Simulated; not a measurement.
# Monte Carlo simulation of the spins in Fe

Fe (space group Fmmm, No. 69); a = 2.997 Å, b = 3.883 Å and c = 3.930 Å. Classical Heisenberg spins (512 of them), simulated by Monte Carlo with exchange couplings computed with PBEsol.

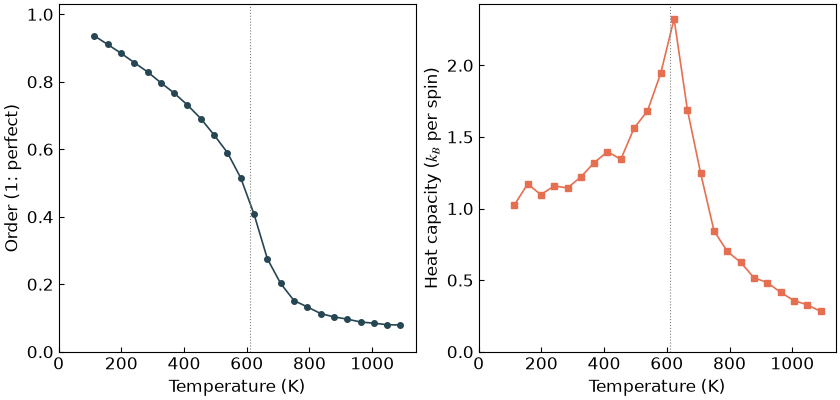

The heat capacity peaks near 612 K, where the ferromagnetic order breaks down; the grid of temperatures makes this uncertain by some 42 K. Mean-field theory with the same couplings puts the transition at 936 K, about 50 % higher, because it leaves out the fluctuations of neighbouring spins. Couplings and temperature belong to the order that was computed; the real material may order differently. Above the peak a little order remains because the simulated piece of crystal is finite, and the scatter of the points is statistical. Towards low temperature the heat capacity tends to one k_B per spin, not to zero: the spins are classical vectors.

Fe normally takes another structure (Im3̄m).

The underlying crystal structure is not the ambient form of Fe, or its cell was measured under non-ambient conditions.

Measured cost: 3.3 min on 4 threads of Arm Neoverse V2, shared host (SCF, exchange couplings and bands, from a saved state, PBEsol, spin-polarised, Fe, 1 atom, k-mesh 16×16×16, cutoff 420 eV). The earlier runs whose files it reads are not counted.
